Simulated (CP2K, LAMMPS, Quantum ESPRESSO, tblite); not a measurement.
**CP2K on glassy B2O3 (150 atoms): settings against a plane-wave reference**

How do the settings of CP2K change the result for glassy B2O3 (150 atoms)? A plane-wave run serves as the yardstick.

Calculated with CP2K 2026.2; the method is named at each step.

## (1) The structure

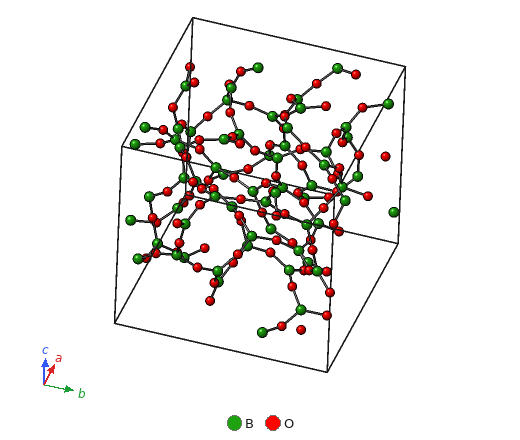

The starting structure, seen from a free direction (boron green, oxygen red). Bonds to atoms that aren't drawn are left out. Some periodic images of atoms are drawn too.

The cell holds 150 atoms: 60 B and 90 O. Cell: a = 12.043 Å, b = 12.043 Å, c = 12.043 Å, α = 90.0°, β = 90.0°, γ = 90.0°. 150 atoms (60 B, 90 O) placed at random at 1.93 g/cm³, melted at 3000 K for 20 ps at fixed volume with the Buckingham and Coulomb pair potential of Guillot and Sator (Geochim. Cosmochim. Acta 71, 1249 (2007)) with the boron terms of Wang et al. (J. Non-Cryst. Solids 498, 294 (2018)). Quenched from 3000 K to 300 K at 100 K/ps and fixed volume, held 10 ps at zero pressure.

The yardstick, on the same geometry:

```
method                                           : Kohn-Sham DFT, PBE, SSSP efficiency 1.3.0 pseudopotentials, plane waves (Quantum ESPRESSO 7.5); sssp-pbe-1.3.0-efficiency, cutoffs 60/480 Ry, Γ point
r.m.s. force component                           : 0.953 eV/Å
longest force                                    : 4.963 eV/Å
pressure                                         : -10.46 GPa
gap (highest filled to lowest empty level) : 2.281 eV
time                                             : 5.6 min on 4 MPI ranks of Arm Neoverse V1, shared host
CPU time                                         : 22 min
```

## (2) PBE, DZVP-UZH, 600/50 Ry, diagonalisation

Method: Kohn-Sham DFT, PBE, GTH-PBE pseudopotentials, Gaussian and plane waves, DZVP-MOLOPT (UZH set), diagonalisation.

input.inp reads:

```
&GLOBAL
  PROJECT cell
  RUN_TYPE ENERGY_FORCE
  PRINT_LEVEL LOW
&END GLOBAL
&FORCE_EVAL
  METHOD QS
  STRESS_TENSOR ANALYTICAL
  &DFT
    BASIS_SET_FILE_NAME BASIS_MOLOPT_UZH
    POTENTIAL_FILE_NAME POTENTIAL_UZH
    &MGRID
      CUTOFF 600
      REL_CUTOFF 50
      NGRIDS 5
    &END MGRID
    &QS
      EPS_DEFAULT 1.0E-12
    &END QS
    &SCF
      SCF_GUESS ATOMIC
      EPS_SCF 5.0E-06
      MAX_SCF 200
      ADDED_MOS 18
      &DIAGONALIZATION
        ALGORITHM STANDARD
      &END DIAGONALIZATION
      &SMEAR ON
        METHOD FERMI_DIRAC
        ELECTRONIC_TEMPERATURE [K] 580
      &END SMEAR
      &MIXING
        METHOD BROYDEN_MIXING
        ALPHA 0.3
        NBROYDEN 12
      &END MIXING
      &PRINT
        &RESTART OFF
        &END RESTART
      &END PRINT
    &END SCF
    &XC
      &XC_FUNCTIONAL PBE
      &END XC_FUNCTIONAL
    &END XC
    &PRINT
      &MULLIKEN ON
      &END MULLIKEN
      &HIRSHFELD ON
        SHAPE_FUNCTION DENSITY
      &END HIRSHFELD
      &MO ON
        EIGENVALUES T
        OCCUPATION_NUMBERS T
        MO_INDEX_RANGE 349 372
        &EACH
          QS_SCF 0
        &END EACH
        ADD_LAST NUMERIC
      &END MO
    &END PRINT
  &END DFT
  &SUBSYS
    &CELL
      A 12.04324 0.00000 0.00000
      B 0.00000 12.04324 0.00000
      C 0.00000 0.00000 12.04324
    &END CELL
    &TOPOLOGY
      COORD_FILE_NAME structure.xyz
      COORD_FILE_FORMAT XYZ
    &END TOPOLOGY
    &KIND B
      BASIS_SET DZVP-MOLOPT-PBE-GTH-q3
      POTENTIAL GTH-PBE-q3
    &END KIND
    &KIND O
      BASIS_SET DZVP-MOLOPT-PBE-GTH-q6
      POTENTIAL GTH-PBE-q6
    &END KIND
  &END SUBSYS
  &PRINT
    &FORCES ON
    &END FORCES
    &STRESS_TENSOR ON
    &END STRESS_TENSOR
  &END PRINT
&END FORCE_EVAL
```

structure.xyz reads:

```xyz
150

B 10.56855 2.50174 5.53242
B 4.83235 4.84283 5.76317
B 5.32721 7.47283 7.42442
B 5.43668 1.67714 1.16831
B 0.75921 10.11644 10.77015
B 2.90025 6.39327 4.93135
B 11.91498 3.81963 9.78068
B 8.94993 8.74568 7.57146
B 2.21824 5.04648 2.60772
B 11.07629 6.55610 8.39149
B 7.85749 6.35233 7.29170
B 9.34026 6.88127 10.33864
B 11.55067 5.20292 1.91548
B 4.52994 4.28209 1.44146
B 8.51120 9.93074 9.90135
B 4.30317 0.34528 5.58252
B 2.42539 8.93741 4.33207
B 8.28081 2.80668 3.37885
B 0.24942 5.68429 11.53237
B 6.55538 9.25511 1.34427
B 9.37747 9.58895 5.11163
B 11.42530 7.91000 4.65050
B 2.35650 1.50613 4.12348
B 2.51595 9.66338 1.76566
B 10.78448 8.63043 11.89041
B 11.94870 5.59023 6.15482
B 6.97701 3.69282 11.14108
B 3.32044 0.15909 2.01544
B 8.13087 1.24623 1.19746
B 6.35522 10.68356 10.98885
B 8.27623 8.03332 2.91663
B 2.06542 7.67841 0.00132
B 3.14895 9.78369 9.79537
B 2.66601 2.17898 11.16059
B 0.98104 8.25648 7.99382
B 4.46443 7.78403 10.98669
B 8.91995 3.80759 7.42972
B 9.50934 11.95015 11.32040
B 0.12934 0.62914 7.09371
B 5.91118 2.02230 9.30364
B 6.76397 6.31680 10.91298
B 4.11602 2.98287 7.47945
B 1.34692 2.86436 7.64541
B 5.30131 8.54793 3.45292
B 5.61323 5.77786 3.44750
B 0.75427 3.52554 4.90545
B 9.32990 3.15135 10.10717
B 10.17509 0.34022 8.84275
B 3.05754 6.53081 8.56708
B 4.14203 12.03674 10.32021
B 4.90365 9.70709 5.90974
B 11.81297 11.80599 2.23631
B 2.12599 4.67844 10.34538
B 1.10063 10.37609 6.21070
B 9.18201 5.40103 3.08211
B 0.64407 0.54568 11.86307
[... 90 atom lines left out ...]
O 3.15798 4.54416 1.71688
O 5.37550 5.11657 2.21270
O 6.94702 1.19180 8.80734
O 9.60316 10.98753 4.70951
```

Launch:

```sh
$ OMP_NUM_THREADS=1 mpirun -np 4 cp2k.psmp -i input.inp > output.txt
```

Numbers of over 12 decimals in the logs are rounded to 6 here.

Output:

```text
CP2K| version string:                                       CP2K version 2026.2
 CP2K| Input file name                                                 input.inp
 GLOBAL| Basis set file name                                    BASIS_MOLOPT_UZH
 GLOBAL| Potential file name                                       POTENTIAL_UZH
 GLOBAL| Run type                                                   ENERGY_FORCE
 GLOBAL| Total number of message passing processes                             4
 GLOBAL| Number of threads for this process                                    1
 TOTAL NUMBERS AND MAXIMUM NUMBERS
  Total number of            - Atomic kinds:                                   2
                             - Atoms:                                        150
                             - Shell sets:                                   150
                             - Shells:                                       750
                             - Primitive Cartesian functions:                750
                             - Cartesian basis functions:                   2100
                             - Spherical basis functions:                   1950
  Maximum angular momentum of- Orbital basis functions:                        2
                             - Local part of the GTH pseudopotential:          2
                             - Non-local part of the GTH pseudopotential:      0
 SCF PARAMETERS         Density guess:                                    ATOMIC
                        max_scf:                                             200
                        eps_scf:                                        5.00E-06
                        added MOs                                        18    0
                        Mixing method:                            BROYDEN_MIXING
                                                charge density mixing in g-space
                        Smear method:                                FERMI_DIRAC
                        Electronic temperature [K]:                        580.0
                        Electronic temperature [a.u.]:                  1.84E-03
                        Accuracy threshold:                             1.00E-10
 Extrapolation method: initial_guess
 Number of electrons:                                                        720
 Number of occupied orbitals:                                                360
 Number of molecular orbitals:                                               378
 Number of orbital functions:                                               1950
 Number of independent orbital functions:                                   1950
 SCF WAVEFUNCTION OPTIMIZATION
  Step     Update method      Convergence         Total energy    Change
     1 NoMix/Diag. 0.30E+00     1.18186350     -1617.2755806330 -1.62E+03
     2 Broy./Diag. 0.30E+00     0.12322020     -1486.1599601002  1.31E+02
     3 Broy./Diag. 0.30E+00     0.05139085     -1587.8055141950 -1.02E+02
     4 Broy./Diag. 0.30E+00     0.04188575     -1616.6762175386 -2.89E+01
[...]
15 Broy./Diag. 0.30E+00     0.00000693     -1618.3801494647 -1.14E-04
    16 Broy./Diag. 0.30E+00     0.00000346     -1618.3803339754 -1.85E-04
  *** SCF run converged in    16 steps ***
  Electronic density on regular grids:       -720.0000000000        0.0000000000
  Core density on regular grids:              719.9999999995       -0.0000000005
  Total charge density on r-space grids:       -0.0000000005
  Total charge density g-space grids:          -0.0000000005
  Overlap energy of the core charge distribution:               6.62109e-05
  Self energy of the core charge distribution:              -4102.014247
  Core Hamiltonian energy:                                   1199.332596
  Hartree energy:                                            1667.154050
  Exchange-correlation energy:                               -382.852799
  Electronic entropic energy:                                  -1.0161e-10
  Fermi energy:                                                 0.101964
  Total energy:                                             -1618.380334
  Total energy (extrapolated to T->0):                      -1618.380334
 MO| EIGENVALUES AND OCCUPATION NUMBERS
 MO|
 MO|  Index      Eigenvalue [a.u.]        Eigenvalue [eV]             Occupation
 MO|    349               0.005510               0.149938               2.000000
 MO|    350               0.007939               0.216034               2.000000
 MO|    351               0.008515               0.231701               2.000000
[...]
MO|    371               0.214040               5.824330               0.000000
 MO|    372               0.218406               5.943143               0.000000
 MO| Sum:                                                             720.000000
 MO| E(Fermi):            0.101964 a.u.          2.774584 eV
 !-----------------------------------------------------------------------------!
                     Mulliken Population Analysis
 #  Atom  Element  Kind  Atomic population                           Net charge
       1     B        1          2.655039                              0.344961
       2     B        1          2.524931                              0.475069
       3     B        1          2.569741                              0.430259
[...]
149     O        2          6.250399                             -0.250399
     150     O        2          6.309734                             -0.309734
 # Total charge                            720.000000                 -0.000000
 !-----------------------------------------------------------------------------!
 !-----------------------------------------------------------------------------!
                           Hirshfeld Charges
  #Atom  Element  Kind  Ref Charge     Population                    Net charge
      1       B      1       3.000          2.703                         0.297
      2       B      1       3.000          2.681                         0.319
      3       B      1       3.000          2.671                         0.329
[...]
149       O      2       6.000          6.225                        -0.225
    150       O      2       6.000          6.256                        -0.256
  Total Charge                                                           -0.000
 !-----------------------------------------------------------------------------!
 ENERGY| Total FORCE_EVAL ( QS ) energy [hartree]          -1618.380370
 FORCES| Atomic forces [hartree/bohr]
 FORCES|   Atom     x               y               z               |f|
 FORCES|      1 -2.71925633E-02  1.57838916E-02  7.70548646E-03   3.23719208E-02
 FORCES|      2 -3.00111638E-02  7.54328008E-03 -3.27899683E-02   4.50860627E-02
 FORCES|      3  1.37223840E-02  1.14858049E-02 -1.83374819E-02   2.56220760E-02
[...]
FORCES|    149 -1.11090612E-02  4.71226827E-03  1.67169283E-02   2.06172841E-02
 FORCES|    150  8.66307662E-03  3.55876957E-02 -3.05384421E-03   3.67540331E-02
 FORCES| Sum    -1.58539326E-02  1.71624493E-03  1.40296640E-04
 FORCES| Total atomic force                                       1.59471740E-02
 STRESS| Analytical stress tensor [bar]
 STRESS|                        x                   y                   z
 STRESS|      x       -7.58346210774E+04   1.27743897573E+04   1.66267590890E+04
 STRESS|      y        1.27743897573E+04  -1.07267446844E+05   2.98639742741E+03
 STRESS|      z        1.66267590890E+04   2.98639742741E+03  -7.62316080555E+04
 STRESS| 1/3 Trace                                            -8.64445586591E+04
```

Hardware: 4 MPI ranks of Arm Neoverse V1, shared host.

Banners, paths, timers and routine set-up lines are dropped from the logs unmarked, and long logs keep their key lines alone; longer cuts are marked.

Against the reference:

```yaml
r_m_s_force_component: 0.9812 eV/Å
r_m_s_difference_of_force_components: 93.63 meV/Å
longest_difference_of_force_vectors: 347.7 meV/Å
force_difference_over_r_m_s_force: 9.825 %
slope_of_forces_against_the_reference_s: 1.025
correlation_of_force_components: 0.9957
spacing_of_highest_filled_and_lowest_empty_level: 2.124 eV
gap_difference: -0.157 eV
pressure: -8.645 GPa
pressure_difference: 1.817 GPa
```

Length of the force difference by element (eV/Å):

| element | atoms | mean | most |
| --- | --- | --- | --- |
| B | 60 | 0.074 | 0.14 |
| O | 90 | 0.19 | 0.35 |

Levels nearest the highest filled one (eV from it): -1.56, -1.49, -1.48, -1.43, -1.39, -1.28, -1.20, -1.15, -0.90, -0.44, -0.11, 0.00, 2.12, 3.00, 3.28, 3.33, 3.46, 3.55, 3.74, 3.93, 4.01, 4.08, 4.11, 4.23.

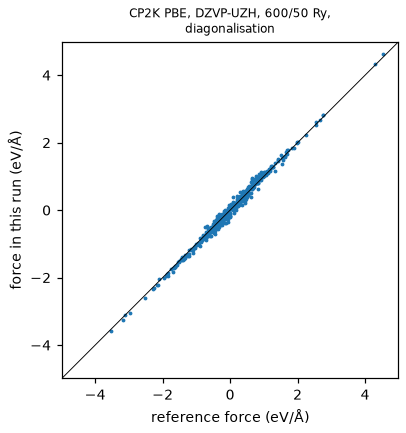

Force components against those of the reference; the line marks equality.

The surroundings of B49, picked at random, nearest first, numbered as they follow in the input and with coordinates relative to it.

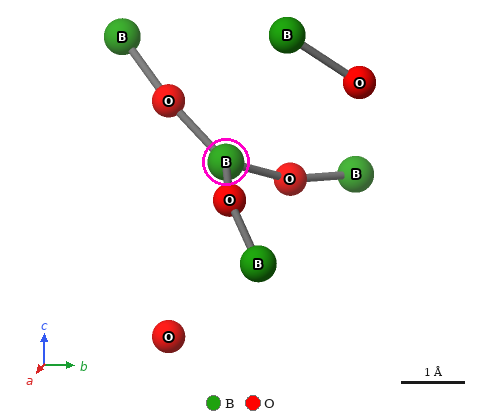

The atoms of the table, within 3.1 Å (arrows a, b, c point along x, y, z); some may hide others; the central atom is ringed.

| atom | x | y | z | distance (Å) | Hirshfeld charge (e) | Fx | Fy | Fz (eV/Å) |
| --- | --- | --- | --- | --- | --- | --- | --- | --- |
| B49 | 0.00 | 0.00 | 0.00 | 0.00 | 0.32 | -0.28 | 2.83 | -1.17 |
| O103 | -0.33 | -0.99 | 0.89 | 1.37 | -0.19 | -0.32 | -1.51 | 1.56 |
| O129 | 1.33 | 0.30 | -0.33 | 1.40 | -0.21 | -0.64 | -0.76 | 0.58 |
| O89 | -1.02 | 0.86 | -0.46 | 1.41 | -0.22 | 1.62 | -0.92 | 0.32 |
| B3 | 2.27 | 0.94 | -1.14 | 2.71 | 0.33 | 0.71 | 0.59 | -0.94 |
| B53 | -0.93 | -1.85 | 1.78 | 2.73 | 0.36 | 2.51 | -1.33 | -2.05 |
| B35 | -2.08 | 1.73 | -0.57 | 2.76 | 0.30 | -0.75 | 0.06 | -1.70 |
| O126 | 0.69 | -0.80 | -2.73 | 2.93 | -0.22 | -0.71 | 0.53 | 0.67 |
| B36 | 1.41 | 1.25 | 2.42 | 3.07 | 0.32 | -0.84 | 0.25 | 0.23 |
| O83 | 1.09 | 2.37 | 1.62 | 3.07 | -0.20 | 0.90 | 0.13 | -0.76 |

Forces lie 9.8 % from the reference's.

The difference per atom is largest on O (0.19 eV/Å on average, against 0.074 on B). The forces add up to 0.82 eV/Å instead of zero, usually a sign of too coarse a grid.

## (3) GFN1-xTB, OT DIIS

Method: GFN1-xTB tight binding (the program's own implementation), orbital transformation.

input.inp reads:

```
&GLOBAL
  PROJECT cell
  RUN_TYPE ENERGY_FORCE
  PRINT_LEVEL LOW
&END GLOBAL
&FORCE_EVAL
  METHOD QS
  STRESS_TENSOR ANALYTICAL
  &DFT
    &QS
      METHOD XTB
      &XTB
        GFN_TYPE 1
        DO_EWALD T
        CHECK_ATOMIC_CHARGES F
      &END XTB
    &END QS
    &SCF
      SCF_GUESS ATOMIC
      EPS_SCF 1.0E-06
      MAX_SCF 30
      &OT
        MINIMIZER DIIS
        PRECONDITIONER FULL_SINGLE_INVERSE
      &END OT
      &OUTER_SCF
        EPS_SCF 1.0E-06
        MAX_SCF 8
      &END OUTER_SCF
      &PRINT
        &RESTART OFF
        &END RESTART
      &END PRINT
    &END SCF
    &PRINT
      &MULLIKEN ON
      &END MULLIKEN
      &MO_CUBES
        NHOMO 1
        NLUMO 4
        WRITE_CUBE F
      &END MO_CUBES
    &END PRINT
  &END DFT
  &SUBSYS
    &CELL
      A 12.04324 0.00000 0.00000
      B 0.00000 12.04324 0.00000
      C 0.00000 0.00000 12.04324
    &END CELL
    &TOPOLOGY
      COORD_FILE_NAME structure.xyz
      COORD_FILE_FORMAT XYZ
    &END TOPOLOGY
  &END SUBSYS
  &PRINT
    &FORCES ON
    &END FORCES
    &STRESS_TENSOR ON
    &END STRESS_TENSOR
  &END PRINT
&END FORCE_EVAL
```

structure.xyz is that of step 2.

Launch:

```sh
$ OMP_NUM_THREADS=2 cp2k.psmp -i input.inp > output.txt
```

Output:

```text
CP2K| version string:                                       CP2K version 2026.2
 CP2K| Input file name                                                 input.inp
 GLOBAL| Basis set file name                                           BASIS_SET
 GLOBAL| Potential file name                                           POTENTIAL
 GLOBAL| Run type                                                   ENERGY_FORCE
 GLOBAL| Total number of message passing processes                             1
 GLOBAL| Number of threads for this process                                    2
                  #####   #####        #          ####### ######
                 #     # #     #      #              #    #     #
                 #     # #           #    ##   ##    #    #     #
[... lines left out ...]
 Number of electrons:                                                        720
[... lines left out ...]
  Step     Update method    Convergence         Total energy    Change
[... lines left out ...]
  *** SCF run converged in    15 steps ***
[... lines left out ...]
  Total energy:                                              -516.758237
[... lines left out ...]
  outer SCF loop converged in   1 iterations or   15 steps
[... lines left out ...]
       3     B          1                 2.131342                      0.868658
[...]
149     O          2                 6.577767                     -0.577767
     150     O          2                 6.612001                     -0.612001
 # Total charge                         720.000000                     -0.000000
  Eigenvalues of the occupied subspace spin            1
      -0.76485053     -0.70124359     -0.69558539     -0.69078364
      -0.68571711     -0.67893555     -0.67267788     -0.66893966
      -0.66679674     -0.66469524     -0.66240763     -0.66150103
[...]
-0.32985831     -0.32334161     -0.31276202     -0.30961368
      -0.30100394     -0.29558749     -0.28763195     -0.28457114
 Fermi Energy [eV] :   -7.743574
 ENERGY| Total FORCE_EVAL ( QS ) energy [hartree]           -516.758237
 FORCES| Atomic forces [hartree/bohr]
 FORCES|   Atom     x               y               z               |f|
 FORCES|      1 -3.07579381E-02  7.97386164E-03  5.80970339E-03   3.23014842E-02
 FORCES|      2 -2.38519161E-02  5.99169731E-03 -2.51659771E-02   3.51872241E-02
 FORCES|      3  1.92168790E-02  2.05954430E-03 -1.61993090E-02   2.52180050E-02
[...]
FORCES|    149 -1.33274924E-02  9.25188604E-03  7.38067526E-03   1.78239675E-02
 FORCES|    150  1.52679673E-02  4.14135883E-02 -3.99351736E-03   4.43186676E-02
 FORCES| Sum     1.11022302E-16 -3.83720833E-15 -3.42434414E-15
 FORCES| Total atomic force                                       5.14418376E-15
 STRESS| Analytical stress tensor [bar]
 STRESS|                        x                   y                   z
 STRESS|      x       -1.34036029013E+05   1.59566202980E+04   1.65210926834E+04
 STRESS|      y        1.59566202980E+04  -1.65418139526E+05   4.25405825493E+03
 STRESS|      z        1.65210926834E+04   4.25405825493E+03  -1.35285252042E+05
 STRESS| 1/3 Trace                                            -1.44913140194E+05
```

Compared with the plane-wave run:

- r.m.s. force component: 0.8477 eV/Å
- r.m.s. difference of force components: 259.9 meV/Å
- longest difference of force vectors: 1097 meV/Å
- force difference over r.m.s. force: 27.28 %
- slope of forces against the reference's: 0.8585
- correlation of force components: 0.965
- pressure: -14.49 GPa
- pressure difference: -4.029 GPa

Against the first run (9.8 %), the force difference from the reference is 27 %; the model has changed, so this is no error of the program alone.

[end of part 1 of 3]

[Also dropped from logs without a mark: logging warnings of Python, and SIESTA's first energy breakdown and zero terms.]

[Logs are printed without paths, hosts, clocks, repeated set-up lines and the standing remarks that a program may print on its own settings, such as how far it seeks lower states.]

[Hosts, paths, dates, database ids (printed as entryN), source tags and the programs' standing remarks are cut or masked in the printed files.]
